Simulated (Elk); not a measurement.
**Optical response of CdTe**

Aim: the dielectric function of CdTe, and the optical constants that follow from it. The cell comes from an older database entry, whose edges can differ from later determinations, mostly by under a per cent.

Program: Elk 11.2.3 (patched build). Level of theory: DFT, LDA, all-electron APW+lo, Dirac cores, scalar-relativistic bands, independent-particle optical response without local fields. Results are calculated unless marked as measured.

The database entry behind the starting cell differs from later determinations by our own check (an axis about 1.1 % short against later determinations), so it need not match the best structure at ambient conditions.

## 1. Set-up

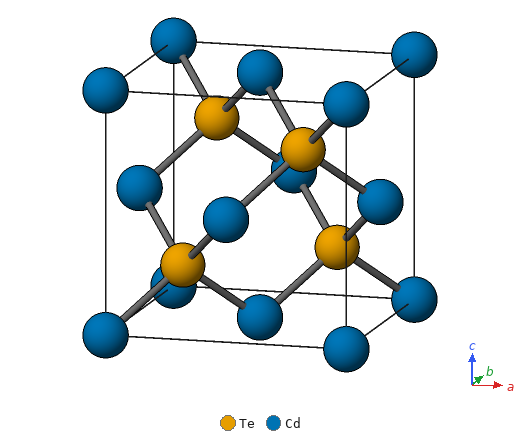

Start, viewed slightly off an axis; tellurium orange, cadmium blue. This picture shows the conventional cell, with its axes. Bonds to atoms that aren't drawn are left out. Some periodic images of atoms are drawn too.

## 2. Ground state

First the ground state: is it a metal or has it a gap?

This step: DFT, LDA, all-electron APW+lo, Dirac cores, scalar-relativistic bands, ground state (Elk 11.2.3 (patched build)).

elk.in

```
tasks
  0
  120

xctype
  3

nempty
  12

lorbcnd
  .true.

rgkmax
  7.0

swidth
  0.0018375

maxscl
  100

epsengy
  1e-05

sppath
  './'

avec
  0.000000000000 6.056572229426 6.056572229426
  6.056572229426 0.000000000000 6.056572229426
  6.056572229426 6.056572229426 0.000000000000

atoms
  2
  'Te.in'
  1
  0.750000000000 0.750000000000 0.750000000000   0.000 0.000 0.000
  'Cd.in'
  1
  0.000000000000 0.000000000000 0.000000000000   0.000 0.000 0.000

ngridk
  9 9 9
```

Launch:

```console
OMP_NUM_THREADS=4 elk
```

Numbers of over 12 decimals in the logs are rounded to 6 here.

Log:

```text
┌─────────────────────────┐
│ Elk code version 11.2.3 │
└─────────────────────────┘

All units are atomic (Hartree, Bohr, etc.)

┌─────────────────────────────────────────────────┐
│ Ground-state run starting from atomic densities │
└─────────────────────────────────────────────────┘

Lattice vectors :
   0.000000000       6.056572229       6.056572229
   6.056572229       0.000000000       6.056572229
   6.056572229       6.056572229       0.000000000

Reciprocal lattice vectors :
 -0.5187080306      0.5187080306      0.5187080306
  0.5187080306     -0.5187080306      0.5187080306
  0.5187080306      0.5187080306     -0.5187080306

Unit cell volume      :    444.3351787
Brillouin zone volume :   0.5582502249

Muffin-tin inner radius fraction :   0.1000000000E-01

Nuclei treated as point charges

Species : 1 (Te)
 parameters loaded from : Te.in
 name : tellurium
 nuclear charge    :   -52.00000000
 electronic charge :    52.00000000
 atomic mass :    232600.5708
 muffin-tin radius :    2.597572705
 number of radial points in muffin-tin :    597
 inner part over the whole radius :   0.9994852896E-02
 number on inner part of muffin-tin    :    426
 approximate nuclear radius :   0.8944870508E-04
 number of mesh points to nuclear radius :    215
 atomic positions (lattice), magnetic fields (Cartesian) :
  1 :   0.00000000  0.00000000  0.00000000    0.00000000  0.00000000  0.00000000

Species : 2 (Cd)
 parameters loaded from : Cd.in
 name : cadmium
 nuclear charge    :   -48.00000000
 electronic charge :    48.00000000
 atomic mass :    204912.7176
 muffin-tin radius :    2.597572705
 number of radial points in muffin-tin :    597
 inner part over the whole radius :   0.9842268014E-02
 number on inner part of muffin-tin    :    425
 approximate nuclear radius :   0.8708852602E-04
 number of mesh points to nuclear radius :    214
 atomic positions (lattice), magnetic fields (Cartesian) :
  1 :   0.25000000  0.25000000  0.25000000    0.00000000  0.00000000  0.00000000

Total number of atoms per unit cell :    2
Total muffin-tin volume :    146.8323473
 ratio of muffin-tin to unit cell volume :   0.3304540228

Spin treatment :
 spin-unpolarised

Number of Bravais lattice symmetries :   48
Number of crystal symmetries         :   24
Crystal has no inversion symmetry
Complex Hermitian eigensolver will be used

k-point grid :      9     9     9
k-point offset :    0.000000000       0.000000000       0.000000000
k-point set is reduced with full crystal symmetry group
Total number of k-points :       55

Muffin-tin radius times maximum |G+k| :    7.000000000
 using average radius
Maximum |G+k| for APW functions       :    2.694823512
Maximum (1/2)|G+k|²                   :    3.631036880
Maximum |G| for potential and density :    12.00000000
Constant for pseudocharge density :    8
 order of it for each species :   15  15
 order of it for pair densities of each species (exact exchange by exxq0 0: 15) :   10  10
Radial integration step length :    1

G-vector grid sizes :     35    35    35
Number of G-vectors :    12939

Maximum angular momentum used for
 APW functions            :    8
 outer part of muffin-tin :    6
 inner part of muffin-tin :    2

Total nuclear charge    :   -100.0000000
Total core charge       :    66.00000000
Total valence charge    :    34.00000000
Total excess charge     :    0.000000000
Total electronic charge :    100.0000000

Effective Wigner radius, rₛ :    1.019860323

Number of empty states         :     24
Total number of valence states :     42
Total number of core states    :     66

Conduction state local-orbitals added automatically
Third-order local-orbitals added for an l without core states : F
Total number of local-orbitals :    130

Exchange-correlation functional :      3     0     0
 Perdew-Wang/Ceperley-Alder, Phys. Rev. B 45, 13244 (1992)
 gradient requirement :    0
 local density approximation (LDA)

Smearing type :    3
 Fermi-Dirac
Smearing width :   0.1837500000E-02
Effective electronic temperature (K) :    580.2366081

Mixing type :    3
 Broyden mixing, J. Phys. A: Math. Gen. 17, L317 (1984)

Kohn-Sham potential initialised from atomic data

┌──────────────────────────────┐
│ Self-consistent loop started │
└──────────────────────────────┘

┌─────────────────┐
│ Loop number : 1 │
└─────────────────┘

Energies :
 Fermi                       :     0.29059482475064E-01
 sum of occupied eigenvalues :     -7496.7711194488
 electron kinetic            :      13038.118428383
 core electron kinetic       :      12683.997038823
 Coulomb                     :     -25100.674453112
 Coulomb potential           :     -20105.372175777
 nuclear-nuclear             :     -1113.0162661752
 electron-nuclear            :     -27891.878244093
 Hartree                     :      3904.2200571561
 Madelung                    :     -15047.988365224
 xc potential                :     -429.51737205475
 exchange                    :     -310.49902016767
 correlation                 :     -9.574840
 electron entropic           :    -0.25992590893934E-07
 total energy                :     -12382.629885127

Density of states at Fermi energy :   0.7210325634E-03
 (states/Hartree/unit cell)

Estimated indirect band gap :   0.3358006986E-01
 from k-point 1 to k-point 1
Estimated direct band gap   :   0.3358006986E-01
 at k-point 1

Charges :
 core                        :    66.00000000
 valence                     :    34.00000000
 interstitial                :    3.238652837
 muffin-tins (core leakage)
  species : 1 (Te)
   atom 1                    :    50.19886442     (  0.4188491971E-03)
  species : 2 (Cd)
   atom 1                    :    46.56248274     (  0.2602349238E-03)
 total in muffin-tins        :    96.76134716
 total calculated charge     :    99.99920353
 total charge                :    100.0000000
 error                       :   0.7964702553E-03

┌─────────────────┐
│ Loop number : 2 │
└─────────────────┘

Energies :
 Fermi                       :     0.29923617786377E-01
 sum of occupied eigenvalues :     -7496.7237321061
 electron kinetic            :      13037.904443425
 core electron kinetic       :      12683.833584383
 Coulomb                     :     -25100.723846616
 Coulomb potential           :     -20105.351271726
 nuclear-nuclear             :     -1113.0162661752
 electron-nuclear            :     -27891.997488462
 Hartree                     :      3904.2899080215
 Madelung                    :     -15048.048210753
 xc potential                :     -429.27690380561
 exchange                    :     -310.50179018566
 correlation                 :     -9.574903
 electron entropic           :    -0.27237407641843E-07
 total energy                :     -12382.896096360

Density of states at Fermi energy :   0.7592613306E-03
 (states/Hartree/unit cell)

Estimated indirect band gap :   0.3338931407E-01
 from k-point 1 to k-point 1
Estimated direct band gap   :   0.3338931407E-01
 at k-point 1

Charges :
 core                        :    66.00000000
 valence                     :    34.00000000
 interstitial                :    3.238785409
 muffin-tins (core leakage)
  species : 1 (Te)
   atom 1                    :    50.19577895     (  0.4188766216E-03)
  species : 2 (Cd)
   atom 1                    :    46.56543564     (  0.2599338152E-03)
 total in muffin-tins        :    96.76121459
 total calculated charge     :    99.99920408
 total charge                :    100.0000000
 error                       :   0.7959152377E-03

RMS change in Kohn-Sham potential (target) :   0.9438067016E-01 (  0.1000000000E-05)
Absolute change in total energy (target)   :   0.2662112329     (  0.1000000000E-04)

[... 12 loops left out ...]

┌──────────────────┐
│ Loop number : 15 │
└──────────────────┘

Energies :
 Fermi                       :     0.125304
 sum of occupied eigenvalues :     -7488.9307824427
 electron kinetic            :      13040.399270759
 core electron kinetic       :      12684.604493486
 Coulomb                     :     -25102.532017752
 Coulomb potential           :     -20104.728723006
 nuclear-nuclear             :     -1113.0162661752
 electron-nuclear            :     -27896.233612351
 Hartree                     :      3906.7178607735
 Madelung                    :     -15050.167656250
 xc potential                :     -424.60133019640
 exchange                    :     -310.60063562885
 correlation                 :     -9.576966
 electron entropic           :    -0.40681292523688E-06
 total energy                :     -12382.310349001

Density of states at Fermi energy :   0.1591987078E-01
 (states/Hartree/unit cell)

Estimated indirect band gap :   0.2212032119E-01
 from k-point 1 to k-point 1
Estimated direct band gap   :   0.2212032119E-01
 at k-point 1

Charges :
 core                        :    66.00000000
 valence                     :    34.00000000
 interstitial                :    3.259527756
 muffin-tins (core leakage)
  species : 1 (Te)
   atom 1                    :    50.04833838     (  0.4113365663E-03)
  species : 2 (Cd)
   atom 1                    :    46.69213386     (  0.2474913355E-03)
 total in muffin-tins        :    96.74047224
 total calculated charge     :    99.99924085
 total charge                :    100.0000000
 error                       :   0.7591523814E-03

RMS change in Kohn-Sham potential (target) :   0.3486825674E-07 (  0.1000000000E-05)
Absolute change in total energy (target)   :   0.9348734238E-05 (  0.1000000000E-04)

Convergence targets achieved

┌──────────────────┐
│ Loop number : 16 │
└──────────────────┘

Energies :
 Fermi                       :     0.125304
 sum of occupied eigenvalues :     -7488.9307846818
 electron kinetic            :      13040.399267972
 core electron kinetic       :      12684.604491323
 Coulomb                     :     -25102.532017129
 Coulomb potential           :     -20104.728722360
 nuclear-nuclear             :     -1113.0162661752
 electron-nuclear            :     -27896.233611797
 Hartree                     :      3906.7178608434
 Madelung                    :     -15050.167655949
 xc potential                :     -424.60133029396
 exchange                    :     -310.60063563017
 correlation                 :     -9.576966
 electron entropic           :    -0.40681358034158E-06
 total energy                :     -12382.310351166

Density of states at Fermi energy :   0.1591990033E-01
 (states/Hartree/unit cell)

Estimated indirect band gap :   0.2212031426E-01
 from k-point 1 to k-point 1
Estimated direct band gap   :   0.2212031426E-01
 at k-point 1

Charges :
 core                        :    66.00000000
 valence                     :    34.00000000
 interstitial                :    3.259527800
 muffin-tins (core leakage)
  species : 1 (Te)
   atom 1                    :    50.04833832     (  0.4113365475E-03)
  species : 2 (Cd)
   atom 1                    :    46.69213388     (  0.2474913388E-03)
 total in muffin-tins        :    96.74047220
 total calculated charge     :    99.99924085
 total charge                :    100.0000000
 error                       :   0.7591523577E-03

┌──────────────────────────────┐
│ Self-consistent loop stopped │
└──────────────────────────────┘

Warning : core states of species 1 leak from the muffin-tin :   0.4113365475E-03

Warning : core states of species 2 leak from the muffin-tin :   0.2474913388E-03

Wrote STATE.OUT
```

It took 13 s on 4 threads of Arm Neoverse V1, shared host; peak memory 0.09 GiB; 46 s of CPU time.

Numbers from this step:

- total energy: -12382 Ha
- Fermi energy: 3.410 eV
- DOS at the Fermi level: 5.85e-4 states/eV/cell
- gap on the k-mesh: 0.6019 eV
- direct gap on the mesh: 0.6019 eV

There is a gap, 0.60 eV on this mesh (points off the mesh can give less), so no carriers' term is needed.

## 3. Independent particles

The spectrum is a sum over vertical transitions between filled and empty bands at the fixed density, so many empty bands are needed.

This step: DFT, LDA, all-electron APW+lo, Dirac cores, scalar-relativistic bands, independent-particle optical response without local fields (Elk 11.2.3 (patched build)).

elk.in: that of step 2 with these lines changed.

```diff
@@ -1,4 +1,6 @@
 tasks
-  0
-  120
+  121
+
+optcomp
+  1 1
 
@@ -17,9 +19,7 @@
 swidth
-  0.0018375
+  0.0055124
 
-maxscl
-  100
-
-epsengy
-  1e-05
+wplot
+  400 100 0
+  0.0 0.58799
```

Launch:

```console
OMP_NUM_THREADS=4 elk
```

Log:

```text
┌─────────────────────────────────┐
│ Elk code version 11.2.3 started │
└─────────────────────────────────┘

┌────────────────────┐
│ Current task : 121 │
└────────────────────┘
Info(checkmt): changed muffin-tin radius of species 1 (Te) from   2.6000 to   2.5976
Info(checkmt): changed muffin-tin radius of species 2 (Cd) from   2.6000 to   2.5976

Info(findsymcrys): atomic basis shift (lattice) :
  0.2500000000      0.2500000000      0.2500000000
See GEOMETRY.OUT for new atomic positions

Info(dielectric):
 dielectric tensor written to EPSILON_ij.OUT
 optical conductivity written to SIGMA_ij.OUT
 for components
  i = 1, j = 1

┌──────────────────┐
│ Elk code stopped │
└──────────────────┘
```

Wall time 1.3 s (4 threads); peak memory 0.04 GiB.

Numbers from this step:

| Item | Value |
| --- | --- |
| electronic dielectric constant ε∞, mean over x, y and z (by symmetry where fewer were run) | 12.28 |

The Im ε, E ∥ x has structure finer than the step of the table below, so its rows give means over 1 eV, whole bins alone (the curve runs from 0 to 16.0 eV). Peaks (eV: height): 0.6: 6.22, 1.6: 4.71, 3.3: 9.11, 4.2: 16.2, 5.0: 11.4.

Sum at mesh points, not converged in k; values under the direct gap are tails of Lorentzian lines. Im ε, E ∥ x against photon energy; means over each step:

```
photon energy (eV)  Im ε, E ∥ x
                 1         2.62
                 2         4.88
                 3         7.56
                 4         10.7
                 5         10.1
                 6         6.68
                 7         4.11
                 8         2.14
                 9         1.47
                10         1.09
                11        0.983
                12        0.687
                13        0.764
                14        0.633
                15        0.471
```

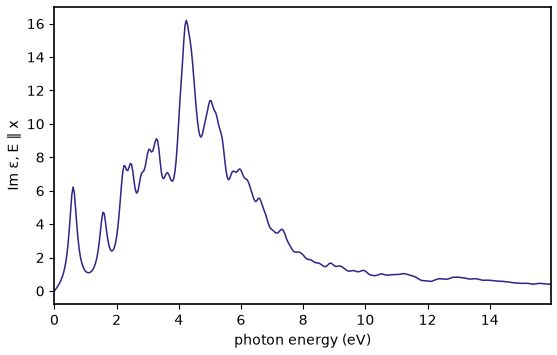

Im ε, E ∥ x against photon energy.

The reflectivity at normal incidence, E ∥ x has structure finer than the step of the table below, so its rows give means over 1 eV, whole bins alone (the curve runs from 0 to 16.0 eV). Peaks (eV: height): 0.5: 34.0, 2.2: 35.0, 4.4: 46.9, 5.4: 48.8, 6.9: 51.9, 7.6: 53.2, 11.7: 33.9.

Sum at mesh points, not converged in k. Table of reflectivity at normal incidence, E ∥ x by photon energy; means over each step:

| photon energy (eV) | reflectivity at normal incidence, E ∥ x (%) |
| --- | --- |
| 1 | 27.9 |
| 2 | 31.4 |
| 3 | 32.4 |
| 4 | 38.0 |
| 5 | 43.7 |
| 6 | 44.6 |
| 7 | 49.0 |
| 8 | 50.0 |
| 9 | 42.5 |
| 10 | 36.5 |
| 11 | 28.1 |
| 12 | 25.2 |
| 13 | 16.5 |
| 14 | 16.8 |
| 15 | 13.2 |

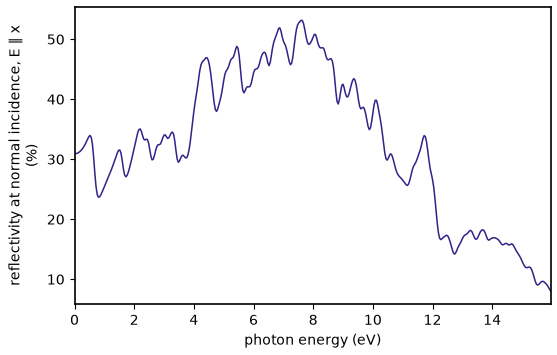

Reflectivity at normal incidence, E ∥ x, plotted against photon energy.

The loss function −Im 1/ε at q → 0, E ∥ x has structure finer than the step of the table below, so its rows give means over 1 eV, whole bins alone (the curve runs from 0 to 16.0 eV). Peaks (eV: height): 12.1: 1.71, 14.9: 1.95.

Sum at mesh points, not converged in k; values under the direct gap are tails of Lorentzian lines. Table of loss function −Im 1/ε at q → 0, E ∥ x by energy loss; means over each step:

```
energy loss (eV)  loss function −Im 1/ε at q → 0, E ∥ x
               1                                 0.0245
               2                                 0.0336
               3                                 0.0613
               4                                 0.0596
               5                                 0.0963
               6                                  0.134
               7                                  0.165
               8                                  0.242
               9                                  0.405
              10                                  0.641
              11                                  0.878
              12                                   1.33
              13                                   1.31
              14                                   1.58
              15                                   1.86
```

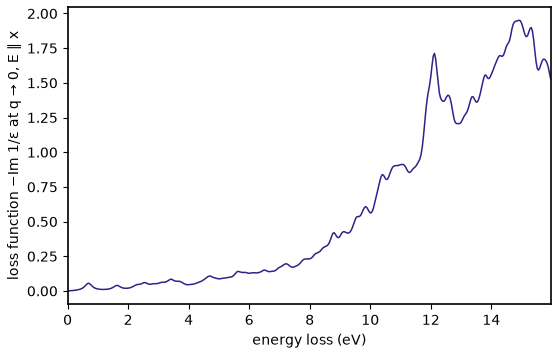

Loss function −Im 1/ε at q → 0, E ∥ x against energy loss.

From ε follow the optical constants at some laser and lamp lines:

```csv
wavelength (nm),n,k,R (%),1/α
1550,2.82,0.437,23.7,282 nm
800,3.37,0.682,31.1,93 nm
633,3.45,0.408,30.9,124 nm
450,3.26,1.024,32.1,35 nm
405,3.18,1.329,33.9,24 nm
365,2.76,1.414,31.6,21 nm
308,3.63,1.520,38.9,16 nm
```

Below the direct gap, k and the depth come from the tails of the Lorentzian lines, not from transitions.

Rows near the edge hang on the gap, which this functional as a rule makes too small, and phonon-assisted absorption is left out.

## 4. What came out

* electronic dielectric constant ε∞, mean over x, y and z (by symmetry where fewer were run) (independent particles): 12.3

What this shows: At this level (LDA, independent particles) CdTe has ε∞ = 12.3 and n = 2.82 at 1550 nm. On the mesh the gap is 0.60 eV and the least direct gap 0.60 eV. Excitons and phonon-assisted transitions are missing, and so are local fields; LDA gaps are as a rule too small, which pulls the onset down and ε∞ up. Spin-orbit coupling is left out although heavy atoms are present. The sum runs over mesh points 0.19 Å⁻¹ apart with no interpolation, so peaks are partly noise of the mesh; over so small a direct gap single mesh points weigh heavily, so ε∞, n and their changes from run to run can be far off.

[Machine, clock and banner lines and Python warnings are left out of the logs.]

[Logs are printed without paths, hosts, clocks, repeated set-up lines and the standing remarks that a program may print on its own settings, such as how far it seeks lower states.]

[Hosts, paths, dates, database ids (printed as entryN), source tags and the programs' standing remarks are cut or masked in the printed files.]
